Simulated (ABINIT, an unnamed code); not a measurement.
# How the form of the self-energy moves the gap of MoSe2 (P6_3/mmc)

Aim: compare treatments of exchange, screening and correlation for the gap of MoSe2 (P6_3/mmc).

Method: PBE and many-body steps on it, plane waves, in ABINIT 10.8.3.

The database entry behind the starting cell has ideal inner coordinates that were not refined, so it need not match the best structure at ambient conditions.

### 1. Set-up

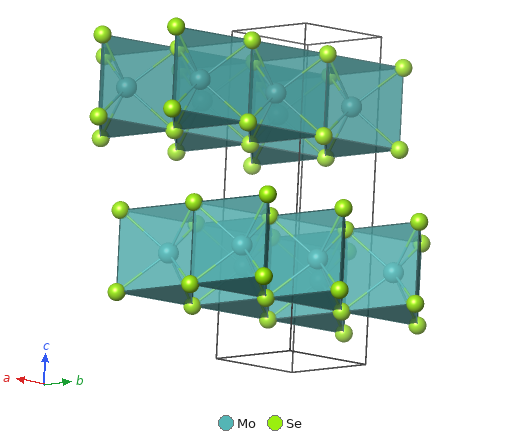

The starting structure, seen from a free direction (molybdenum teal, selenium green). 3×2×1 cells are drawn. Some periodic images of atoms are drawn too.

The cell and positions come from the Crystallography Open Database and are kept as given unless a step says otherwise.

### 2. Empty states on the mesh, 3×3×1 mesh, 299 bands

This step: ABINIT 10.8.3; DFT, PBE, plane waves, norm-conserving pseudopotentials.

The sums over transitions need many empty states on a uniform mesh; this step solves for them.

The input, run.abi:

```
acell 3*1.0 Angstrom
rprim 
  3.287999999975 0.000000000006 0.000000000000
  -1.643999999993 2.847491527619 0.000000000000
  0.000000000000 0.000000000000 12.900000000000
ntypat 2
znucl 42 34
natom 6
typat 1 1 2 2 2 2
xred 
  0.333333333333 0.666666666667 0.250000000000
  0.666666666667 0.333333333333 0.750000000000
  0.333333333333 0.666666666667 0.625000000000
  0.666666666667 0.333333333333 0.125000000000
  0.333333333333 0.666666666667 0.875000000000
  0.666666666667 0.333333333333 0.375000000000
pp_dirpath "pseudos"
pseudos "Mo.upf, Se.upf"
ecut 48
ngkpt 3 3 1
nshiftk 1
shiftk 0 0 0
kptopt 1
chksymbreak 0
iscf -2
irdden 1
istwfk *1
nband 299
nbdbuf 26
tolwfr 1e-09
nstep 60
prtvol 0
indata_prefix "in"
outdata_prefix "out"
tmpdata_prefix "tmp"
```

Started as:

```console
> OMP_NUM_THREADS=1 mpirun -n 3 abinit run.abi > log
```

Numbers of over 12 decimals in the logs are rounded to 6 here.

What it wrote:

```text
.Version 10.8.3 of ABINIT. v10.8.2 released Aug 2026.

 Symmetries : space group P6_3/m m c (#194); Bravais hP (primitive hexag.)
[... echo of the input left out ...]
== DATASET  1 ==================================================================
-   mpi_nproc: 3, omp_nthreads: 1 (-1 if OMP is not activated)

--- !DatasetInfo
iteration_state: {dtset: 1, }
dimensions: {natom: 6, nkpt: 3, mband: 299, nsppol: 1, nspinor: 1, nspden: 1, mpw: 12966, }
cutoff_energies: {ecut:  48.0, pawecutdg:  -1.0, }
[...]
3.05247    3.05633    3.05633    3.06458    3.06458    3.07495    3.09185    3.09673
   3.09673    3.10367    3.14294    3.16540    3.16571    3.17838    3.19591    3.19713
   3.20187    3.20879    3.21305
 prteigrs : prtvol=0 or 1, do not print more k-points.

== END DATASET(S) ==============================================================
================================================================================

 -outvars: echo values of variables after computation  --------
            nband         299
             nkpt           3
          spgroup         194
 [... the other variables as echoed above ...]

 Calculation completed.
```

Run time: 3.9 min. Hardware: 3 MPI ranks of Arm Neoverse V1, shared host; peak memory 0.5 GiB.

This step gave:

```yaml
gap: 0.8933 eV
k_of_the_valence_top: 0, 0, 0
k_of_the_conduction_bottom: 0.3333, 0.3333, 0
least_direct_gap: 1.376 eV
k_points_computed: 3
lowest_point_of_the_top_converged_band_above_the_valence_top: 71.0868 eV
```

On this mesh the gap is 0.893 eV.

The density comes from a self-consistent run that is not shown.

### 3. Screening, 3×3×1 mesh, 148 bands, screening to 114.3 eV

The RPA dielectric matrix is built and inverted for each q.

This step: RPA screening on PBE, plane waves, norm-conserving pseudopotentials.

Changes to run.abi since step 2:

```diff
@@ -24,10 +24,11 @@
 chksymbreak 0
-iscf -2
-irdden 1
 istwfk *1
-nband 299
-nbdbuf 26
-tolwfr 1e-09
-nstep 60
-prtvol 0
+occopt 1
+irdwfk 1
+optdriver 3
+nband 148
+ecuteps 4.2
+inclvkb 2
+awtr 1
+symchi 1
 indata_prefix "in"
```

Started as:

```console
> OMP_NUM_THREADS=1 mpirun -n 4 abinit run.abi > log
```

What it wrote:

```text
.Version 10.8.3 of ABINIT. v10.8.2 released Aug 2026.

 Symmetries : space group P6_3/m m c (#194); Bravais hP (primitive hexag.)
[... echo of the input left out ...]
== DATASET  1 ==================================================================
-   mpi_nproc: 4, omp_nthreads: 1 (-1 if OMP is not activated)

--- !DatasetInfo
iteration_state: {dtset: 1, }
dimensions: {natom: 6, nkpt: 3, mband: 148, nsppol: 1, nspinor: 1, nspden: 1, mpw: 12966, }
cutoff_energies: {ecut:  48.0, pawecutdg:  -1.0, }
electrons: {nelect:   1.24000000E+02, charge:   0.00000000E+00, occopt:   1.00000000E+00, tsmear:   1.00000000E-02, }

 SCREENING: Calculation of the susceptibility and dielectric matrices

 Based on a program developped by R.W. Godby, V. Olevano, G. Onida, and L. Reining.
 Incorporated in ABINIT by V. Olevano, G.-M. Rignanese, and M. Torrent.
.Using double precision arithmetic ; gwpc =  8

[... cell and pseudopotentials left out ...]
--------------------------------------------------------------------------------

 ==== K-mesh for the wavefunctions ====
 Number of points in the irreducible wedge :     3
[... list of points left out ...]
 Together with 24 symmetry operations and time-reversal symmetry
 yields     9 points in the full Brillouin Zone.

 ==== Q-mesh for the screening function ====
 Number of points in the irreducible wedge :     3
[... list of points left out ...]
 Together with 24 symmetry operations and time-reversal symmetry
 yields     9 points in the full Brillouin Zone.

 setmesh: FFT mesh size selected  =    24x   24x  100
          total number of points  =        57600

 vcoul_init : cutoff-mode = AUXILIARY_FUNCTION
 q-points for optical limit:   1
     1)      0.000010    0.000020    0.000030

- screening: taking advantage of time-reversal symmetry
- Maximum band index for partially occupied states nbvw = 62
- Remaining bands to be divided among processors   nbcw = 86
- Number of bands treated by each node ~21

 Number of electrons calculated from density =  124.0000; Expected =  124.0000
 average of density, n =  0.152139
 r_s =    1.1620
 omega_plasma =   37.6250 [eV]

 calculating chi0 at frequencies [eV] :
  1    0.000000E+00    0.000000E+00
  2    0.000000E+00    3.762497E+01

--------------------------------------------------------------------------------
  q-point number  1        q = ( 0.000000, 0.000000, 0.000000) [r.l.u.]
--------------------------------------------------------------------------------
[... chi0 elements left out ...]
 For q-point:  0.000010 0.000020 0.000030
  dielectric constant =  18.6494
  dielectric constant without local fields =  21.0088

  Average fulfillment of the sum rule on Im[epsilon] for q-point    1 :     35.21  [%]
[... wings left out ...]
  q-point number  2        q = ( 0.333333, 0.000000, 0.000000) [r.l.u.]
--------------------------------------------------------------------------------
[... chi0 elements left out ...]
  Average fulfillment of the sum rule on Im[epsilon] for q-point    2 :     33.03  [%]

 [... 1 further q-points ...]
```

It took 72 s on 4 MPI ranks; peak memory 1.8 GiB.

Numbers from this step:

- ε∞ with local fields, on this mesh, along the program's q direction: 18.65
- the same without local fields: 21.01
- plasma frequency: 37.62 eV
- plane waves in the screening matrix: 329

Local fields lower ε∞ by 11 %. On a Γ-centred mesh this coarse the value itself is usually too large, while a short band sum pulls it down.

### 4. G0W0, Godby-Needs plasmon pole

The self-energy is evaluated for the states that the input lists, and the levels follow from it, in one-shot runs by the linearised quasiparticle equation.

This step: G0W0 on PBE, plane waves, norm-conserving pseudopotentials.

Changes to run.abi since step 3:

```diff
@@ -27,8 +27,17 @@
 irdwfk 1
-optdriver 3
+optdriver 4
 nband 148
+gwcalctyp 0
+ecutsigx 48
+symsigma 1
+nkptgw 2
+kptgw 
+  0.0000000000 0.0000000000 0.0000000000
+  0.3333333333 0.3333333333 0.0000000000
+bdgw 
+  61 64
+  61 64
 ecuteps 4.2
-inclvkb 2
-awtr 1
-symchi 1
+irdscr 1
+ppmodel 1
 indata_prefix "in"
```

What it wrote:

```text
.Version 10.8.3 of ABINIT. v10.8.2 released Aug 2026.

 Symmetries : space group P6_3/m m c (#194); Bravais hP (primitive hexag.)
[... echo of the input left out ...]
== DATASET  1 ==================================================================
-   mpi_nproc: 4, omp_nthreads: 1 (-1 if OMP is not activated)

--- !DatasetInfo
iteration_state: {dtset: 1, }
dimensions: {natom: 6, nkpt: 3, mband: 148, nsppol: 1, nspinor: 1, nspden: 1, mpw: 12966, }
cutoff_energies: {ecut:  48.0, pawecutdg:  -1.0, }
electrons: {nelect:   1.24000000E+02, charge:   0.00000000E+00, occopt:   1.00000000E+00, tsmear:   1.00000000E-02, }

 SIGMA: Calculation of the GW corrections

 Based on a program developped by R.W. Godby, V. Olevano, G. Onida, and L. Reining.
 Incorporated in ABINIT by V. Olevano, G.-M. Rignanese, and M. Torrent.
.Using double precision arithmetic ; gwpc =  8

[... cell and pseudopotentials left out ...]
--------------------------------------------------------------------------------

 ==== K-mesh for the wavefunctions ====
 Number of points in the irreducible wedge :     3
[... list of points left out ...]
 Together with 24 symmetry operations and time-reversal symmetry
 yields     9 points in the full Brillouin Zone.

 ==== Q-mesh for screening function ====
 Number of points in the irreducible wedge :     3
[... list of points left out ...]
 Together with 24 symmetry operations and time-reversal symmetry
 yields     9 points in the full Brillouin Zone.

 vcoul_init : cutoff-mode = AUXILIARY_FUNCTION
 q-points for optical limit:   1
     1)      0.000010    0.000020    0.000030
 setmesh: FFT mesh size selected  =    36x   36x  160
          total number of points  =       207360

 Number of electrons calculated from density =  124.0000; Expected =  124.0000
 average of density, n =  0.152139
 r_s =    1.1620
 omega_plasma =   37.6250 [eV]

 === KS Band Gaps ===
  >>>> For spin  1
   Minimum direct gap =   1.3759 [eV], located at k-point      :   0.3333  0.3333  0.0000
   Fundamental gap    =   0.8933 [eV], Top of valence bands at :   0.0000  0.0000  0.0000
                                       Bottom of conduction at :   0.3333  0.3333  0.0000
 SIGMA fundamental parameters:
 PLASMON POLE MODEL  1
 number of plane-waves for SigmaX                12965
 number of plane-waves for SigmaC and W            329
 number of plane-waves for wavefunctions         12965
 number of bands                                   148
 number of independent spin polarizations            1
 number of spinorial components                      1
 number of k-points in IBZ                           3
 number of q-points in IBZ                           3
 number of symmetry operations                      24
 number of k-points in BZ                            9
 number of q-points in BZ                            9
 number of frequencies for dSigma/dE                 9
 frequency step for dSigma/dE [eV]                0.25
 number of omega for Sigma on real axis              0
 max omega for Sigma on real axis  [eV]           0.00
 zcut for avoiding poles [eV]                     0.10

 EPSILON^-1 parameters (SCR file):
 dimension of the eps^-1 matrix on file            329
 dimension of the eps^-1 matrix used               329
 number of plane-waves for wavefunctions         12965
 number of bands                                   148
 number of q-points in IBZ                           3
 number of frequencies                               2
 number of real frequencies                          1
 number of imag frequencies                          1

 matrix elements of self-energy operator (all in [eV])

 Perturbative Calculation

--- !SelfEnergy_ee
iteration_state: {dtset: 1, }
kpoint     : [   0.000,    0.000,    0.000, ]
spin       : 1
KS_gap     :    2.414
QP_gap     :    2.901
Delta_QP_KS:    0.487
data: !SigmaeeData |
     Band     E0 <VxcDFT>   SigX SigC(E0)      Z dSigC/dE  Sig(E)    E-E0       E
       61   8.363 -14.845 -17.268   2.511   0.801  -0.248 -14.774   0.070   8.434
       62   9.239 -16.940 -17.760   1.441   0.785  -0.274 -16.453   0.487   9.726
       63  11.653 -16.438 -11.846  -3.369   0.796  -0.257 -15.465   0.974  12.627
       64  11.653 -16.438 -11.846  -3.369   0.796  -0.257 -15.465   0.974  12.627

--- !SelfEnergy_ee
iteration_state: {dtset: 1, }
kpoint     : [   0.333,    0.333,    0.000, ]
spin       : 1
KS_gap     :    1.376
QP_gap     :    1.958
Delta_QP_KS:    0.583
data: !SigmaeeData |
     Band     E0 <VxcDFT>   SigX SigC(E0)      Z dSigC/dE  Sig(E)    E-E0       E
       61   8.583 -16.294 -17.494   1.742   0.785  -0.273 -15.868   0.426   9.009
       62   8.756 -16.800 -17.932   1.752   0.785  -0.274 -16.314   0.486   9.242
       63  10.132 -17.558 -12.754  -3.438   0.782  -0.279 -16.490   1.068  11.201
       64  10.132 -17.558 -12.754  -3.438   0.782  -0.279 -16.490   1.068  11.201

== END DATASET(S) ==============================================================
================================================================================

 -outvars: echo values of variables after computation  --------
           etotal      0.0000000000E+00
            nband         148
             nkpt           3
          spgroup         194
 [... the other variables as echoed above ...]

 Calculation completed.
```

It took 14 s on 4 MPI ranks; peak memory 1.5 GiB; 55 s of CPU time.

Numbers from this step:

* G0W0 gap on the points computed: 1.475 eV
* starting gap on the mesh: 0.8933 eV
* k of the valence top: 0, 0, 0
* k of the conduction bottom: 0.3333, 0.3333, 0
* Z at the valence top: 0.785
* Z at the conduction bottom: 0.782
* least direct G0W0 gap on the computed points: 1.959 eV

The gap on the mesh goes from 0.89 eV to 1.47 eV, a correction of +0.58 eV.

### 5. G0W0, Hybertsen-Louie plasmon pole

Changes to run.abi since step 4:

```diff
@@ -41,3 +41,3 @@
 irdscr 1
-ppmodel 1
+ppmodel 2
 indata_prefix "in"
```

What it wrote:

```text
.Version 10.8.3 of ABINIT. v10.8.2 released Aug 2026.

 Symmetries : space group P6_3/m m c (#194); Bravais hP (primitive hexag.)
[... echo of the input left out ...]
== DATASET  1 ==================================================================
-   mpi_nproc: 4, omp_nthreads: 1 (-1 if OMP is not activated)

--- !DatasetInfo
iteration_state: {dtset: 1, }
dimensions: {natom: 6, nkpt: 3, mband: 148, nsppol: 1, nspinor: 1, nspden: 1, mpw: 12966, }
cutoff_energies: {ecut:  48.0, pawecutdg:  -1.0, }
electrons: {nelect:   1.24000000E+02, charge:   0.00000000E+00, occopt:   1.00000000E+00, tsmear:   1.00000000E-02, }

 SIGMA: Calculation of the GW corrections

 Based on a program developped by R.W. Godby, V. Olevano, G. Onida, and L. Reining.
 Incorporated in ABINIT by V. Olevano, G.-M. Rignanese, and M. Torrent.
.Using double precision arithmetic ; gwpc =  8

[... cell and pseudopotentials left out ...]
--------------------------------------------------------------------------------

 ==== K-mesh for the wavefunctions ====
 Number of points in the irreducible wedge :     3
[... list of points left out ...]
 Together with 24 symmetry operations and time-reversal symmetry
 yields     9 points in the full Brillouin Zone.

 ==== Q-mesh for screening function ====
 Number of points in the irreducible wedge :     3
[... list of points left out ...]
 Together with 24 symmetry operations and time-reversal symmetry
 yields     9 points in the full Brillouin Zone.

 vcoul_init : cutoff-mode = AUXILIARY_FUNCTION
 q-points for optical limit:   1
     1)      0.000010    0.000020    0.000030
 setmesh: FFT mesh size selected  =    36x   36x  160
          total number of points  =       207360

 Number of electrons calculated from density =  124.0000; Expected =  124.0000
[...]
number of omega for Sigma on real axis              0
 max omega for Sigma on real axis  [eV]           0.00
 zcut for avoiding poles [eV]                     0.10

 EPSILON^-1 parameters (SCR file):
 dimension of the eps^-1 matrix on file            329
 dimension of the eps^-1 matrix used               329
 number of plane-waves for wavefunctions         12965
 number of bands                                   148
 number of q-points in IBZ                           3
 number of frequencies                               2
 number of real frequencies                          1
 number of imag frequencies                          1

 matrix elements of self-energy operator (all in [eV])

 Perturbative Calculation

--- !SelfEnergy_ee
iteration_state: {dtset: 1, }
kpoint     : [   0.000,    0.000,    0.000, ]
spin       : 1
KS_gap     :    2.414
QP_gap     :    2.974
Delta_QP_KS:    0.560
data: !SigmaeeData |
     Band     E0 <VxcDFT>   SigX SigC(E0)      Z dSigC/dE  Sig(E)    E-E0       E
       61   8.363 -14.845 -17.268   2.214   0.874  -0.144 -15.028  -0.183   8.180
       62   9.239 -16.940 -17.760   1.335   0.867  -0.153 -16.494   0.446   9.685
       63  11.653 -16.438 -11.846  -3.440   0.872  -0.146 -15.433   1.006  12.659
[...]
--- !SelfEnergy_ee
iteration_state: {dtset: 1, }
kpoint     : [   0.333,    0.333,    0.000, ]
spin       : 1
KS_gap     :    1.376
QP_gap     :    2.122
Delta_QP_KS:    0.746
data: !SigmaeeData |
     Band     E0 <VxcDFT>   SigX SigC(E0)      Z dSigC/dE  Sig(E)    E-E0       E
[...]
63  10.132 -17.558 -12.754  -3.427   0.863  -0.158 -16.369   1.189  11.321
       64  10.132 -17.558 -12.754  -3.427   0.863  -0.158 -16.369   1.189  11.321

== END DATASET(S) ==============================================================
================================================================================

 -outvars: echo values of variables after computation  --------
           etotal      0.0000000000E+00
            nband         148
             nkpt           3
          spgroup         194
 [... the other variables as echoed above ...]

 Calculation completed.
```

Wall time 14 s (4 MPI ranks); peak memory 1.5 GiB; 54 s of CPU time.

Numbers from this step:

* G0W0 gap on the points computed: 1.636 eV
* starting gap on the mesh: 0.8933 eV
* k of the valence top: 0, 0, 0
* k of the conduction bottom: 0.3333, 0.3333, 0
* Z at the valence top: 0.867
* Z at the conduction bottom: 0.863
* least direct G0W0 gap on the computed points: 2.122 eV

Against G0W0 in ABINIT (3×3×1 mesh, 148 bands, screening to 114.3 eV, Godby-Needs plasmon pole), the gap moves by +0.161 eV.

[end of part 1 of 2]

[Paths, hosts, dates, memory and timing lines, banners, echoed tables and standing remarks are left out of the program output.]

[Logs are printed without paths, hosts, clocks, repeated set-up lines and the standing remarks that a program may print on its own settings, such as how far it seeks lower states.]

[Runs of the session that timed out or met a known fault of the program may be left out.]

[Hosts, paths, dates, database ids (printed as entryN), source tags and the programs' standing remarks are cut or masked in the printed files.]

[G0W0 gaps are taken among the corrected bands and points alone; a level outside them can change the order at an edge.]

[Where the unnamed code stands beside ABINIT at settings called matched, ABINIT's density can come from a denser mesh and the files from another edition; pairs whose starting gaps differed by over 0.03 eV were left out, so agreement reads better than it is.]
